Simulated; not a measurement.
# The substitutional impurity Au_C in C (Fd-3m) at charge −1

How does the lattice of C (Fd-3m) respond to Au_C at charge −1, and which states lie at the filling edge? The model is a cell of 128 host atoms with 1 C taken out and 1 Au put in.

Program: an electronic-structure code. Level of theory: plane-wave PAW DFT, PBEsol; relaxation and single points of a defect supercell at fixed charge in a uniform background. Results are calculated unless marked as measured.

### 1. Set-up

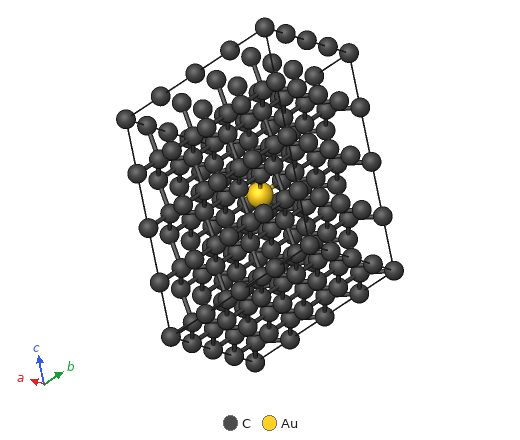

Start, viewed slightly off an axis; carbon dark grey, gold yellow. Bonds to atoms that aren't drawn are left out. Some periodic images of atoms are drawn too.

The cell holds 128 atoms: 127 C and 1 Au. Its edges and angles: a = 10.052 Å, b = 10.052 Å, c = 10.052 Å, α = 60.0°, β = 60.0°, γ = 60.0°. It derives from C (space group Fd-3m). Nearest the centre at fractional (0.500, 0.500, 0.500): Au85 at 0.00 Å, C86 at 1.54 Å, C54 at 1.54 Å, C78 at 1.54 Å, C84 at 1.54 Å, C53 at 2.51 Å, C55 at 2.51 Å, C83 at 2.51 Å. The cell carries charge −1.

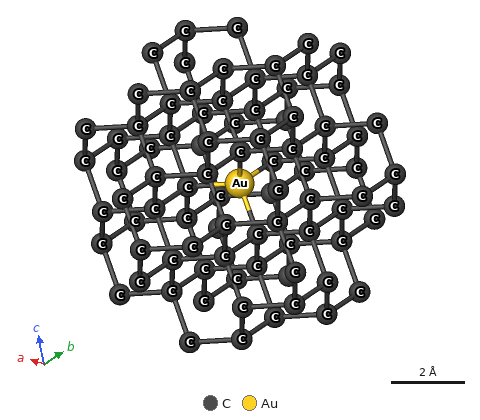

The atoms within 5 Å of the centre.

Screening for the image-charge correction: ε∞ = 5.87, ε0 = 5.87, from a response run on this crystal (DFPT, PBEsol) at that run's own cell.

The cell's shortest repeat is 10.1 Å.

### 2. Relaxation, PBEsol

Random displacements of about 0.05 Å break the site symmetry at the start, so that the relaxation can reach a distorted minimum if there is one. Forces are taken at one point at (¼, ¼, ¼). The cell holds 1 electron more than the neutral one, with a uniform background that keeps it neutral on the whole.

Contents of qm1.relax/input.yaml:

```yaml
crystal:
  lattice:
    - [0.0, 1.77688093, 1.77688093]
    - [1.77688093, 0.0, 1.77688093]
    - [1.77688093, 1.77688093, 0.0]
  atoms:
    - { symbol: C, position: [0.0, 0.0, 0.0] }
    - { symbol: C, position: [0.25, 0.25, 0.25] }
  supercell: [4, 4, 4]
  defects: [{ substitution: { at: 84, symbol: Au } }]
total_charge: -1
basis:
  ecutwfc: 420
  xc_grid: 2
hamiltonian:
  xc: pbesol
  pseudopotentials: { kind: paw, paw: { folder: soft_1 }, xc_functional: pbe }
kpoints:
  mp_grid: { grid: [1, 1, 1], shift: [0.25, 0.25, 0.25] }
scf:
  occupations: { method: fixed }
  max_iter: 80
output:
  forces: true
  charged_corrections: { epsilon: 5.87, static_epsilon: 5.87 }
relax:
  f_tol: 0.02
  max_steps: 80
  random_displacement: { amplitude: 0.05, seed: 7937 }
checkpoint:
  write: "../qm1.relax.run"
  compress: false
  write_wavefunctions: true
  write_every: 100000
```

Command:

```bash
dft run input.yaml --threads 4 --pin off --max-ram 7536MiB --backend cpu --events-out ev --progress --plain --runs-dir out
```

Numbers of over 12 decimals in the logs are rounded to 6 here.

What it wrote:

```text
[... repeated set-up lines and file paths are left out, and long positions are rounded to six places ...]
Engine: dft, x86_64-unknown-linux-gnu
Pseudopotentials: kind: paw
Pseudopotential: C, paw, valence charge 4, recommended cutoff 420 eV (normal), soft_1/C.paw
Pseudopotential: Au, paw, valence charge 19, recommended cutoff 420 eV (normal), soft_1/Au.paw
Functional definition: PBEsol
  exchange = pbesol_x
  correlation = pbesol_c
Crystal: 128 atoms, lattice volume = 718.100 Å³
Basis set: ecut = 420 eV, 14163 PW (Γ), exchange–correlation on 144×144×144 points (8 copies of the dense FFT grid, shifted against one another)
Bands: 392, of which v1, the nominal top of the filled ones, is band 264 counted from 1 (263 counted from 0)
Symmetry: 1 space group operations
k-points: 1
Non-local potential: C, projectors of the file, l = 0: 2, l = 1: 2, l = 2: 1
Non-local potential: Au, projectors of the file, l = 0: 3, l = 1: 2, l = 2: 2, l = 3: 1
PAW form: soft (Blöchl's): semilocal exchange-correlation on the pseudo side does not see the compensation charge
PAW frozen core: C, regenerated for the run's functional, and the local potential with it (the file was generated under x = pbe(κ = 0.804, μ = 0.219515), c = pbe(β = 0.066725))
PAW frozen core: Au, regenerated for the run's functional, and the local potential with it (the file was generated under x = pbe(κ = 0.804, μ = 0.219515), c = pbe(β = 0.066725))
PAW one-centre angular grid: C, 110 points (default); XC on 64 Gauss nodes
PAW one-centre angular grid: Au, 590 points (default); XC on 64 Gauss nodes
Initial density: superposition of atomic densities (chi_scale 0.1, normalization cell, long waves kept (reshape's long-wave potential 0.01 eV rms))
Initial wavefunctions: pseudopotential atomic-orbital guess
Functional: x = pbesol(κ = 0.804, μ = 0.123457), c = pbesol(β = 0.046)
SCF iter   1: F=—  HF=-44312.581061 eV  |F-HF|=—  |Δ(HF+E_count)|=         —  Δρ=1.48e-1  dr2=1.22e2  ethr=3.10e-3  ⟨swp⟩=4.0  Hψ=1323  notcnv=0  defer=121
preconditioner: auto → Resta (q_TF=auto, 2.592 Å⁻¹)  ε∞=4.4  [insulator: Δε(μ)=0.180 eV  Ē_g=17.172 eV  n_scr=180 (ndim 8)  ℏωp=31.6 eV  f_vac=0.000  ε∞_Penn≈4.4]
SCF iter   2: F=—  HF=-44280.250163 eV  |F-HF|=—  |Δ(HF+E_count)|=    3.23e1  Δρ=7.72e-2  dr2=3.11e1  ethr=3.10e-3  ⟨swp⟩=5.0  Hψ=675  notcnv=0  defer=125
SCF iter   3: F=—  HF=-44269.605993 eV  |F-HF|=—  |Δ(HF+E_count)|=    1.06e1  Δρ=2.42e-2  dr2=6.50e0  ethr=3.10e-3  ⟨swp⟩=3.0  Hψ=672  notcnv=0  defer=126
SCF iter   4: F=—  HF=-44268.632755 eV  |F-HF|=—  |Δ(HF+E_count)|=   9.73e-1  Δρ=1.09e-2  dr2=9.18e-1  ethr=1.23e-3  ⟨swp⟩=3.0  Hψ=668  notcnv=0  defer=125
SCF iter   5: F=—  HF=-44268.509527 eV  |F-HF|=—  |Δ(HF+E_count)|=   1.23e-1  Δρ=5.23e-3  dr2=1.66e-1  ethr=1.74e-4  ⟨swp⟩=3.0  Hψ=454  notcnv=0  defer=126
SCF iter   6: F=—  HF=-44268.525677 eV  |F-HF|=—  |Δ(HF+E_count)|=   1.61e-2  Δρ=4.83e-3  dr2=1.78e-1  ethr=3.14e-5  ⟨swp⟩=3.0  Hψ=385  notcnv=0  defer=126
SCF iter   7: F=—  HF=-44268.537831 eV  |F-HF|=—  |Δ(HF+E_count)|=   1.22e-2  Δρ=7.73e-3  dr2=4.82e-1  ethr=3.14e-5  ⟨swp⟩=3.0  Hψ=276  notcnv=0  defer=126  recentre
SCF iter   8: F=—  HF=-44268.525890 eV  |F-HF|=—  |Δ(HF+E_count)|=   1.19e-2  Δρ=2.18e-3  dr2=3.76e-2  ethr=3.14e-5  ⟨swp⟩=2.0  Hψ=274  notcnv=0  defer=122
SCF iter   9: F=—  HF=-44268.524651 eV  |F-HF|=—  |Δ(HF+E_count)|=   1.24e-3  Δρ=7.19e-4  dr2=3.62e-3  ethr=7.12e-6  ⟨swp⟩=2.0  Hψ=272  notcnv=0  defer=122
SCF iter  10: F=—  HF=-44268.524186 eV  |F-HF|=—  |Δ(HF+E_count)|=   4.66e-4  Δρ=1.37e-3  dr2=1.56e-2  ethr=6.86e-7  ⟨swp⟩=2.0  Hψ=437  notcnv=0  defer=121
SCF iter  11: F=—  HF=-44268.523820 eV  |F-HF|=—  |Δ(HF+E_count)|=   3.66e-4  Δρ=8.23e-4  dr2=5.32e-3  ethr=6.86e-7  ⟨swp⟩=2.0  Hψ=273  notcnv=0  defer=121
SCF iter  12: F=—  HF=-44268.523644 eV  |F-HF|=—  |Δ(HF+E_count)|=   1.76e-4  Δρ=1.27e-4  dr2=1.34e-4  ethr=6.86e-7  ⟨swp⟩=2.0  Hψ=272  notcnv=0  defer=121
SCF iter  13: F=—  HF=-44268.523639 eV  |F-HF|=—  |Δ(HF+E_count)|=   4.90e-6  Δρ=9.89e-5  dr2=7.50e-5  ethr=2.54e-8  ⟨swp⟩=2.0  Hψ=402  notcnv=0  defer=121
SCF iter  14: F=—  HF=-44268.523637 eV  |F-HF|=—  |Δ(HF+E_count)|=   2.06e-6  Δρ=4.83e-5  dr2=1.87e-5  ethr=1.42e-8  ⟨swp⟩=1.0  Hψ=271  notcnv=0  defer=121
SCF iter  15: F=-44268.523636 eV  HF=-44268.523636 eV  |F-HF|=2.37e-7  |Δ(HF+E_count)|=   8.96e-7  Δρ=6.50e-6  dr2=2.94e-7  ethr=1.89e-9  ⟨swp⟩=4.0  Hψ=925  notcnv=0
SCF 1 converged in 15 iterations: F = -44268.523636 eV  dr2 = 2.94e-7
  greatest PAW one-centre occupation: 1.004 electrons in one spin orbital (limit 2), on the Au atom at site 84 (counted from 0), in its partial waves of l = 1
relax step   1: F+E_penalty+E_count = -44268.52363597 eV  Δ(F+E_penalty+E_count) = +0.000e0 eV  max|allowed force component| = 2.839e1 eV/Å  Δτ_max = 0.0000 Å  (15 SCF iters, dr2 threshold 1.00e-5 eV, accepted)
[... the SCF cycles and remarks between the steps are left out from here to the last step ...]
relax step   2: F+E_penalty+E_count = -44291.59161655 eV  Δ(F+E_penalty+E_count) = -2.307e1 eV  max|allowed force component| = 1.060e1 eV/Å  Δτ_max = 0.1945 Å  (7 SCF iters, dr2 threshold 1.00e-4 eV, accepted)
relax step   3: F+E_penalty+E_count = -44297.29287675 eV  Δ(F+E_penalty+E_count) = -5.701e0 eV  max|allowed force component| = 6.180e0 eV/Å  Δτ_max = 0.2000 Å  (6 SCF iters, dr2 threshold 1.00e-4 eV, accepted)
relax step   4: F+E_penalty+E_count = -44299.77706579 eV  Δ(F+E_penalty+E_count) = -2.484e0 eV  max|allowed force component| = 1.929e0 eV/Å  Δτ_max = 0.1489 Å  (7 SCF iters, dr2 threshold 1.00e-4 eV, accepted)
relax step   5: F+E_penalty+E_count = -44299.94390545 eV  Δ(F+E_penalty+E_count) = -1.668e-1 eV  max|allowed force component| = 9.770e-1 eV/Å  Δτ_max = 0.1233 Å  (9 SCF iters, dr2 threshold 1.00e-4 eV, accepted)
relax step   6: F+E_penalty+E_count = -44298.82194477 eV  Δ(F+E_penalty+E_count) = +1.122e0 eV  max|allowed force component| = 4.496e0 eV/Å  Δτ_max = 0.2000 Å  (6 SCF iters, dr2 threshold 9.30e-5 eV, rejected (line search))
relax step   7: F+E_penalty+E_count = -44300.07760092 eV  Δ(F+E_penalty+E_count) = -1.337e-1 eV  max|allowed force component| = 2.306e-1 eV/Å  Δτ_max = 0.0478 Å  (10 SCF iters, accepted)
relax step   8: F+E_penalty+E_count = -44300.08388315 eV  Δ(F+E_penalty+E_count) = -6.282e-3 eV  max|allowed force component| = 1.238e-1 eV/Å  Δτ_max = 0.0132 Å  (7 SCF iters, dr2 threshold 3.32e-6 eV, accepted)
relax step   9: F+E_penalty+E_count = -44300.08516441 eV  Δ(F+E_penalty+E_count) = -1.281e-3 eV  max|allowed force component| = 5.082e-2 eV/Å  Δτ_max = 0.0052 Å  (6 SCF iters, dr2 threshold 9.57e-7 eV, accepted)
relax step  10: F+E_penalty+E_count = -44300.08537734 eV  Δ(F+E_penalty+E_count) = -2.129e-4 eV  max|allowed force component| = 2.716e-2 eV/Å  Δτ_max = 0.0024 Å  (6 SCF iters, dr2 threshold 4.36e-7 eV, accepted)
SCF iter   1: F=—  HF=-44300.086122 eV  |F-HF|=—  |Δ(HF+E_count)|=         —  Δρ=7.68e-5  dr2=3.47e-5  ethr=2.36e-7  ⟨swp⟩=4.0  Hψ=589  notcnv=0  defer=121
SCF iter   2: F=—  HF=-44300.085422 eV  |F-HF|=—  |Δ(HF+E_count)|=   7.00e-4  Δρ=3.69e-5  dr2=5.67e-6  ethr=6.57e-9  ⟨swp⟩=2.0  Hψ=663  notcnv=0  defer=121
SCF iter   3: F=—  HF=-44300.085420 eV  |F-HF|=—  |Δ(HF+E_count)|=   1.16e-6  Δρ=2.43e-5  dr2=5.50e-6  ethr=1.07e-9  ⟨swp⟩=2.0  Hψ=535  notcnv=0  defer=121
SCF iter   4: F=—  HF=-44300.085420 eV  |F-HF|=—  |Δ(HF+E_count)|=   4.49e-7  Δρ=1.11e-5  dr2=1.23e-6  ethr=1.04e-9  ⟨swp⟩=2.0  Hψ=324  notcnv=0  defer=121
SCF iter   5: F=-44300.085420 eV  HF=-44300.085420 eV  |F-HF|=6.18e-8  |Δ(HF+E_count)|=   9.45e-8  Δρ=3.60e-6  dr2=8.66e-8  ethr=1.89e-11  ⟨swp⟩=3.0  Hψ=1128  notcnv=0
SCF 11 converged in 5 iterations: F = -44300.085420 eV  dr2 = 8.66e-8
relax step  11: F+E_penalty+E_count = -44300.08541985 eV  Δ(F+E_penalty+E_count) = -4.251e-5 eV  max|allowed force component| = 1.114e-2 eV/Å  Δτ_max = 0.0015 Å  (5 SCF iters, accepted)
NSCF: frozen V_eff on 1 k-points
the band table was solved once a step of the walk had ended and its energy, with any forces and stress, was formed, with the checks that follow a solve (1791 applications of the Hamiltonian). They found nothing against the state; [...]
SCF converged after 5 iterations
Free energy (F): -44300.085420 eV
Harris-Foulkes:  -44300.085420 eV  (|F-HF|=6.18e-8)
Internal energy: -44300.085420 eV  (E = F + TS)
E sigma→0 (E₀):  -44300.085420 eV
Fermi energy:    16.635334 eV
--- Per-component energies (eV) ---
  E_band       = 2145.888871
  E_kinetic    = 12114.084865
  E_local      = -9649.545518  (includes V_loc(G=0)·N_el)
  E_nonlocal   = 3028.581661
  E_hartree    = 2909.963820
  E_xc         = -6272.311095
  E_vxc        = -7768.794015  (∫ρ·V_xc dr)
  E_paw        = -21799.955759  (= ΣΔE_a)
  E_vpaw       = -1398.370112  (= ΣTr[D̂ρ^β])
  E_aug_tail   = 0.004112  (compensation charges beyond the density's cutoff)
  E_ewald      = -24633.896796
  E_core_change = 2.989289  (= ΣΔE_core)
  E_smearing   = -0.000000  (= −TS)
  E_closure    = -0.000000  (closes the sum)
  E_deformation_potential = -22.235186  (in the stress; not in F)
  Σ components = -44300.085420   (vs F -44300.085420, Δ=0.00e0)
--- Forces (eV/Å), atoms counted from 1 ---
  atom   1  C      0.00019349    -0.00022764    -0.00022782
  atom   2  C     -0.00024922     0.00014324    -0.00002451
  [... 50 atoms left out ...]
  atom  53  C     -0.00091352     0.00137604    -0.00043041
  atom  54  C      0.00722505     0.00738629    -0.00515457
  atom  55  C      0.00000352    -0.00225514    -0.00223365
  [... 5 atoms left out ...]
  atom  61  C      0.00013498     0.00050184    -0.00050610
  [... 16 atoms left out ...]
  atom  78  C     -0.00052714     0.00287456     0.00453494
  atom  79  C      0.00042021    -0.00084919     0.00076639
  [... 4 atoms left out ...]
  atom  84  C     -0.00649275     0.01114667     0.00482750
  atom  85  Au     0.00076301    -0.00849388    -0.00493746
  atom  86  C     -0.00526018    -0.00217454    -0.00684713
  atom  87  C     -0.00001835     0.00075067     0.00077821
  [... 41 atoms left out ...]
  max |Σ_I F_I| component: 3.01e-4 eV/Å
--- Charged-cell corrections in eV (Makov–Payne, q = -1.000 e, ε = 5.870) ---
  F (periodic)     = -44300.085420  (uncorrected; the corrections below are reported, never added to it)
  E_corr1          = +0.395605  (monopole, q²α_M/2εL)
  F Makov-Payne    = -44299.689815  (F + E_corr1; no measured alignment; for a localised charge, not one spread in a band: unchecked)
  no potential alignment in this run, which stands beside a crystal: run the host's input off dft write-host-input, and read the two finished runs by dft place-levels (neither reads a slab, a wire or a sheet, whose cell leaves a vacuum)
--- Band table (eV) ---
  k-point 0: bands = ["-91.5405", "-43.1330", "-43.0504", "-42.8893", [... 384 left out ...] "24.8399", "24.8428", "24.8635", "24.9057"]
--- Relaxed structure (11 steps of the walk, 10 accepted, 0 SCFs on fresh bases) ---
  F+E_penalty+E_count = -44300.08541985 eV   max|allowed force component| = 1.114e-2 eV/Å
  atoms:
    - { symbol: C, position: [0.000276, -0.000793, 0.000169] }
    - { symbol: C, position: [0.063051, 0.061359, 0.062946] }
    [... 50 atoms left out ...]
    - { symbol: C, position: [0.244092, 0.499034, 0.504142] }
    - { symbol: C, position: [0.270477, 0.571183, 0.583756] }
    - { symbol: C, position: [0.239277, 0.500596, 0.758552] }
    [... 5 atoms left out ...]
    - { symbol: C, position: [0.244995, 0.750840, 0.503994] }
    [... 16 atoms left out ...]
    - { symbol: C, position: [0.571795, 0.271061, 0.571722] }
    - { symbol: C, position: [0.499412, 0.244333, 0.751822] }
    [... 4 atoms left out ...]
    - { symbol: C, position: [0.583867, 0.571221, 0.270309] }
    - { symbol: Au, position: [0.501617, 0.500417, 0.501447] }
    - { symbol: C, position: [0.574835, 0.583921, 0.574728] }
    - { symbol: C, position: [0.500470, 0.503844, 0.752707] }
    [... 41 atoms left out ...]
```

Wall time 87 s (4 threads of Intel Xeon Platinum 8488C (Sapphire Rapids), shared host); peak memory 2 GiB.

Relaxation path:

```
step  energy less that of the first step (eV)  largest force component (eV/Å)
   1                                   0.0000                         28.3864
   2                                 -23.0680                         10.6004
   3                                 -28.7692                          6.1797
   4                                 -31.2534                          1.9286
   5                                 -31.4203                          0.9770
   6                                 -30.2983                          4.4964
   7                                 -31.5540                          0.2306
   8                                 -31.5602                          0.1238
   9                                 -31.5615                          0.0508
  10                                 -31.5617                          0.0272
  11                                 -31.5618                          0.0111
```

Relaxation step 6 was tried and not accepted.

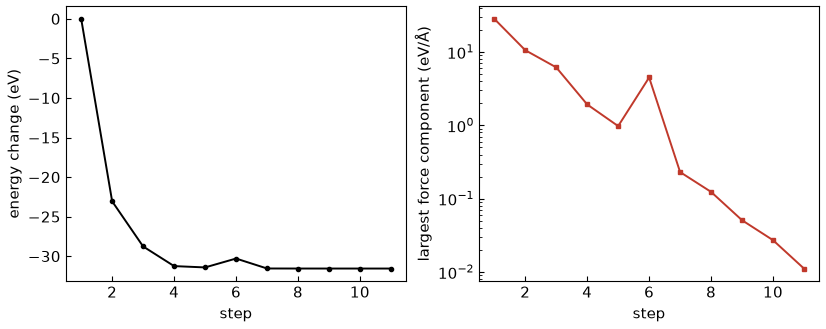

Energy and largest force along the relaxation.

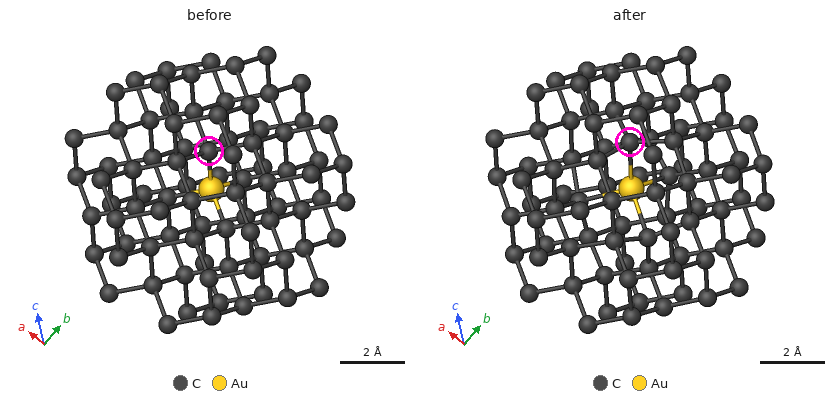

Before and after: the atoms that start within 5 Å of the centre. C86, which moves most, is ringed if it is among them.

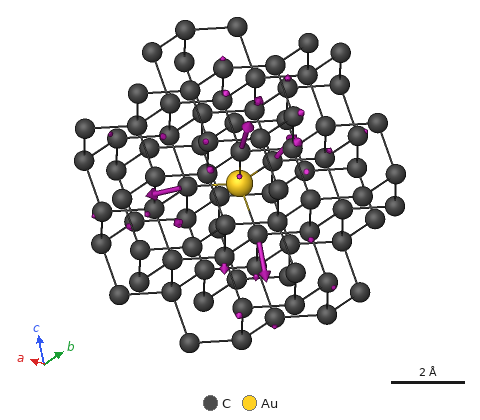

Displacements in the relaxation from the typed sites near the centre, exaggerated, the mean shift taken out; the longest in the cell stands for 0.38 Å.

The atoms that moved most (Å, from the sites as typed, ahead of the random displacement, the mean shift of all atoms taken out):

```
atom      dx      dy      dz  length
 C86   0.243   0.171   0.243   0.383
 C84  -0.234  -0.152   0.217   0.354
 C54   0.216  -0.152  -0.234   0.353
 C78  -0.225   0.128  -0.226   0.344
 C93   0.070   0.022   0.070   0.102
C115  -0.069  -0.019   0.069   0.099
 C55   0.069  -0.019  -0.069   0.099
 C77  -0.068   0.008  -0.068   0.097
```

The largest force component ends at 0.0111 eV/Å, within the tolerance of 0.02 eV/Å. The energy fell by 31.56 eV, counted from the randomly displaced start.

Neighbours of Au85 at the end:

```
atom  distance (Å)
 C78         1.885
 C86         1.889
 C84         1.898
 C54         1.898
C117         2.537
 C87         2.537
C109         2.546
 C79         2.546
 C91         2.548
 C61         2.549
 C83         2.582
 C53         2.582
 C93         2.588
```

(Continued in part 2 of 2.)

[Logs are printed without paths, hosts, clocks, repeated set-up lines and the standing remarks that a program may print on its own settings, such as how far it seeks lower states.]

[Hosts, paths, dates, database ids (printed as entryN), source tags and the programs' standing remarks are cut or masked in the printed files.]

[A defect's name tells the site on which it was built; relaxed atoms can leave that site.]

[For some hosts the program warned that the k-mesh of the response run may be too coarse for force constants and the static dielectric constant; such warnings are not shown here.]
